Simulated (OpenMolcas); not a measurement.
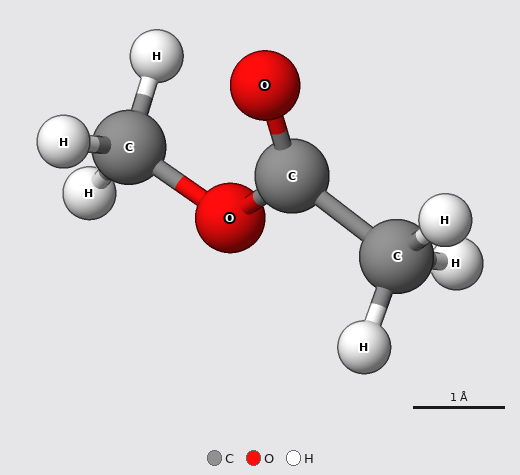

**Figure 1.** The input geometry (ball-and-stick view, seen at a tilt). Bond lengths as drawn: C–C 1.50 Å, C–H 1.09 Å and C–O 1.20 to 1.42 Å.

## Run report: C3H6O2, energy and gradient calculation (part 1 of 4)

C3H6O2, SMILES COC(C)=O, computed with B3LYP/6-31G*, RKS (OpenMolcas 26.06).

The geometry comes from this level: PBE0-D4/def2-TZVP.

The program's output:
```
--- Start Module: gateway ---

                                              &GATEWAY

                       available to each process: 1.9 GB of memory, 1 thread

 Basis Set     1 Label: C.6-31GS
 Basis set is read from library:.
 basistype.tbl is not found

 Basis Set     2 Label: O.6-31GS
 Basis set is read from library:.
 basistype.tbl is not found

 Basis Set     3 Label: C.6-31GS
 Basis set is read from library:.
 basistype.tbl is not found

 Basis Set     4 Label: O.6-31GS
 Basis set is read from library:.
 basistype.tbl is not found

 Basis Set     5 Label: H.6-31GS
 Basis set is read from library:.
 basistype.tbl is not found

++    Symmetry information:
      ---------------------

                    Character Table for C1

                             E
                    a        1  x, y, xy, Rz, z, xz, Ry, yz, Rx, I
--

++    Basis set information:
      ----------------------

      Basis set label: C.6-31GS.........

      Electronic valence basis set:
      ------------------
      Associated Effective Charge   6.000000 au
      Associated Actual Charge      6.000000 au
      Nuclear Model: Point charge

      Shell  nPrim  nBasis  Cartesian Spherical Contaminant
         s      10       3        X
         p       4       2        X
         d       1       1                 X

      Basis set label: O.6-31GS.........

      Electronic valence basis set:
      ------------------
      Associated Effective Charge   8.000000 au
      Associated Actual Charge      8.000000 au
      Nuclear Model: Point charge

      Shell  nPrim  nBasis  Cartesian Spherical Contaminant
         s      10       3        X
         p       4       2        X
         d       1       1                 X

      Basis set label: C.6-31GS.........

      Electronic valence basis set:
      ------------------
      Associated Effective Charge   6.000000 au
      Associated Actual Charge      6.000000 au
      Nuclear Model: Point charge

      Shell  nPrim  nBasis  Cartesian Spherical Contaminant
         s      10       3        X
         p       4       2        X
         d       1       1                 X

      Basis set label: O.6-31GS.........

      Electronic valence basis set:
      ------------------
      Associated Effective Charge   8.000000 au
      Associated Actual Charge      8.000000 au
      Nuclear Model: Point charge

      Shell  nPrim  nBasis  Cartesian Spherical Contaminant
         s      10       3        X
         p       4       2        X
         d       1       1                 X

      Basis set label: H.6-31GS.........

      Electronic valence basis set:
      ------------------
      Associated Effective Charge   1.000000 au
      Associated Actual Charge      1.000000 au
      Nuclear Model: Point charge

      Shell  nPrim  nBasis  Cartesian Spherical Contaminant
         s       4       2        X
--

++    Molecular structure info:
      -------------------------

                    ************************************************
                    **** Cartesian Coordinates / bohr, angstrom ****
                    ************************************************

     Center  Label                x              y              z                     x              y              z
        1      C1              -2.722339       1.883490       1.054278             -1.440600       0.996700       0.557900
        2      O2              -1.218306      -0.313128       0.668396             -0.644700      -0.165700       0.353700
        3      C3               0.992862       0.084660      -0.504935              0.525400       0.044800      -0.267200
        4      C4               2.427920      -2.334379      -0.816551              1.284800      -1.235300      -0.432100
        5      O5               1.686581       2.132556      -1.195063              0.892500       1.128500      -0.632400
        6      H6              -1.717194       3.258266       2.215893             -0.908700       1.724200       1.172600
        7      H7              -3.199306       2.763913      -0.747765             -1.693000       1.462600      -0.395700
        8      H8              -4.423282       1.239660       2.012180             -2.340700       0.656000       1.064800
        9      H9               2.791125      -3.177197       1.030846              1.477000      -1.681300       0.545500
       10      H10              4.201995      -1.960780      -1.781634              2.223600      -1.037600      -0.942800
       11      H11              1.303533      -3.684588      -1.897096              0.689800      -1.949800      -1.003900

                    ***************************************
                    *    InterNuclear Distances / bohr    *
                    ***************************************

               1 C1            2 O2            3 C3            4 C4            5 O5            6 H6
    1 C1       0.000000
    2 O2       2.690009        0.000000
    3 C3       4.412444        2.534602        0.000000
    4 C4       6.914882        4.425550        2.829884        0.000000
    5 O5       4.955819        4.229919        2.269670        4.543827        0.000000
    6 H6       2.061474        3.924090        4.981875        7.593113        4.948487        0.000000
    7 H7       2.061553        3.924035        4.981129        7.593615        4.946775        3.350270
    8 H8       2.055553        3.806412        6.083133        8.228879        6.958024        3.382185
    9 H9       7.483942        4.940628        4.028905        2.062797        5.862436        7.946349
   10 H10      8.412325        6.172283        4.014015        2.053851        4.840121        8.846211
   11 H11      7.478085        4.930332        4.030119        2.062738        5.871860        8.616536

               7 H7            8 H8            9 H9           10 H10          11 H11
    7 H7       0.000000
    8 H8       3.382124        0.000000
    9 H9       8.622385        8.515827        0.000000
   10 H10      8.841429        9.951444        3.373464        0.000000
   11 H11      7.948566        8.504533        3.323134        3.374304        0.000000

                    *******************************************
                    *    InterNuclear Distances / angstrom    *
                    *******************************************

               1 C1            2 O2            3 C3            4 C4            5 O5            6 H6
    1 C1       0.000000
    2 O2       1.423492        0.000000
    3 C3       2.334965        1.341254        0.000000
    4 C4       3.659198        2.341900        1.497510        0.000000
    5 O5       2.622507        2.238377        1.201058        2.404490        0.000000
    6 H6       1.090885        2.076539        2.636295        4.018102        2.618627        0.000000
    7 H7       1.090927        2.076510        2.635900        4.018368        2.617720        1.772886
    8 H8       1.087752        2.014267        3.219056        4.354535        3.682027        1.789775
    9 H9       3.960332        2.614468        2.132005        1.091585        3.102268        4.205027
   10 H10      4.451611        3.266231        2.124125        1.086851        2.561282        4.681213
   11 H11      3.957232        2.609019        2.132647        1.091554        3.107254        4.559674

               7 H7            8 H8            9 H9           10 H10          11 H11
    7 H7       0.000000
    8 H8       1.789743        0.000000
    9 H9       4.562769        4.506382        0.000000
   10 H10      4.678683        5.266078        1.785161        0.000000
   11 H11      4.206200        4.500405        1.758527        1.785605        0.000000

                    **************************************
                    *    Valence Bond Angles / degree    *
                    **************************************
                          Atom centers                 Phi
                      2 O2       1 C1       6 H6       110.66
                      2 O2       1 C1       7 H7       110.65
                      2 O2       1 C1       8 H8       105.89
                      6 H6       1 C1       7 H7       108.70
                      6 H6       1 C1       8 H8       110.47
                      7 H7       1 C1       8 H8       110.47
                      1 C1       2 O2       3 C3       115.22
                      2 O2       3 C3       4 C4       111.05
                      2 O2       3 C3       5 O5       123.30
                      4 C4       3 C3       5 O5       125.65
                      3 C3       4 C4       9 H9       109.87
                      3 C3       4 C4      10 H10      109.53
                      3 C3       4 C4      11 H11      109.93
                      9 H9       4 C4      10 H10      110.06
                      9 H9       4 C4      11 H11      107.32
                     10 H10      4 C4      11 H11      110.11

           ***************************************************************
           *              Valence Dihedral Angles / degree               *
           ***************************************************************
                    Atom centers                       Phi1     Phi2     Theta
           3 C3       2 O2       1 C1       6 H6        115.22   110.66   -60.30
           3 C3       2 O2       1 C1       7 H7        115.22   110.65    60.25
           3 C3       2 O2       1 C1       8 H8        115.22   105.89   179.97
           1 C1       2 O2       3 C3       4 C4        115.22   111.05   179.95
           1 C1       2 O2       3 C3       5 O5        115.22   123.30    -0.02
           2 O2       3 C3       4 C4       9 H9        111.05   109.87   -59.37
           2 O2       3 C3       4 C4      10 H10       111.05   109.53   179.62
           2 O2       3 C3       4 C4      11 H11       111.05   109.93    58.52
           5 O5       3 C3       4 C4       9 H9        125.65   109.87   120.60
           5 O5       3 C3       4 C4      10 H10       125.65   109.53    -0.41
           5 O5       3 C3       4 C4      11 H11       125.65   109.93  -121.51
--

            Nuclear Potential Energy            182.52513505 au

--- Stop Module: gateway /rc=_RC_ALL_IS_WELL_ ---

--- Start Module: seward ---

                                              &SEWARD

                       available to each process: 1.9 GB of memory, 1 thread

               SEWARD will generate:
                  Multipole Moment integrals up to order  2
                  Kinetic Energy integrals
                  Nuclear Attraction integrals (point charge)
                  One-Electron Hamiltonian integrals
                  Velocity integrals
                  Orbital angular momentum around (  0.2002   0.3125  -0.1458 )
                  Velocity quadrupole around (  0.2002   0.3125  -0.1458 )
                  Two-Electron Repulsion integrals

                   Integrals are discarded if absolute value <: 1.00E-14
                   Integral cutoff threshold is set to       <: 1.00E-16

            Nuclear Potential Energy            182.52513505 au

      Basis set specifications :
      Symmetry species         a
      Basis functions           82

--- Stop Module: seward /rc=_RC_ALL_IS_WELL_ ---
--- Module seward spent 2 seconds ---

--- Start Module: scf ---

                                                &SCF

                       available to each process: 1.9 GB of memory, 1 thread

 ###############################################################################
 ###     Minimized-density-differences option turned off!                    ###
 ###############################################################################
++    Input section:
      --------------

      Header of the integral files:

      Cartesian coordinates in angstrom:
      -----------------------------------------------------
      No.  Label        X            Y            Z
      -----------------------------------------------------
       1   C1        -1.44060000   0.99670000   0.55790000
       2   O2        -0.64470000  -0.16570000   0.35370000
       3   C3         0.52540000   0.04480000  -0.26720000
       4   C4         1.28480000  -1.23530000  -0.43210000
       5   O5         0.89250000   1.12850000  -0.63240000
       6   H6        -0.90870000   1.72420000   1.17260000
       7   H7        -1.69300000   1.46260000  -0.39570000
       8   H8        -2.34070000   0.65600000   1.06480000
       9   H9         1.47700000  -1.68130000   0.54550000
      10   H10        2.22360000  -1.03760000  -0.94280000
      11   H11        0.68980000  -1.94980000  -1.00390000
      -----------------------------------------------------
      Nuclear repulsion energy =  182.52513505
--

++    Orbital specifications:
      -----------------------

      Symmetry species               1
                                     a
      Frozen orbitals                0
      Occupied orbitals             20
      Secondary orbitals            62
      Deleted orbitals               0
      Total number of orbitals      82
      Number of basis functions     82
--

      Molecular charge                           0.000

      Numerical integration parameters
      --------------------------------
      Radial quadrature type:                         MHL
      Size of radial grid:                            99
      Lebedev angular grid:                           41
      Angular grid pruned with the crowding factor:  1.00E+10
                                 and fading factor:  1.00E+01
      Screening threshold for integral computation:   1.00E-11
      Radial quadrature accuracy:                     1.00E-25
      Maximum batch size:                             128
      AO values are stored on disk
      The same grid will be used for all iterations.

      DFT functional specifications
      -----------------------------
      Using Libxc version: 6.2.2
      Please cite the following reference:
      S. Lehtola, C. Steigemann, M. J.T. Oliveira, and M. A.L. Marques.,  SoftwareX 7, 1–5 (2018) doi:10.1016/j.softx.2017.11.002

      * B3LYP

++    Optimization specifications:
      ----------------------------

      SCF Algorithm: Conventional
      D(i)-D(i-1) density differences are used
      Number of density matrices in core                 5
      Maximum number of NDDO SCF iterations            400
      Maximum number of HF SCF iterations              400
      Threshold for SCF energy change             1.00E-10
      Threshold for density matrix                1.00E-07
      Threshold for Fock matrix                   1.00E-07
      Threshold for linear dependence             1.00E-09
      Threshold at which DIIS is turned on        1.50E-01
      Maximum depth in the DIIS procedure                5
      Maximum depth in the BFGS Hessian update          30
      Threshold at which QNR/C2DIIS is turned on  7.50E-02
      Threshold for Norm(delta) (QNR/C2DIIS)      1.00E-05
      All orbitals punched on: SCFORB
--

      Input vectors read from INPORB
      Orbital file label: *Guess orbitals

++ Convergence information
                                   B3LYP      iterations: Energy and convergence statistics
```

The OpenMolcas run behind this (11 atoms in its input) needed 47 s of wall time on one thread of Arm Neoverse V1. The command was `pymolcas calc.inp > calc.log`. The host was shared with other jobs.
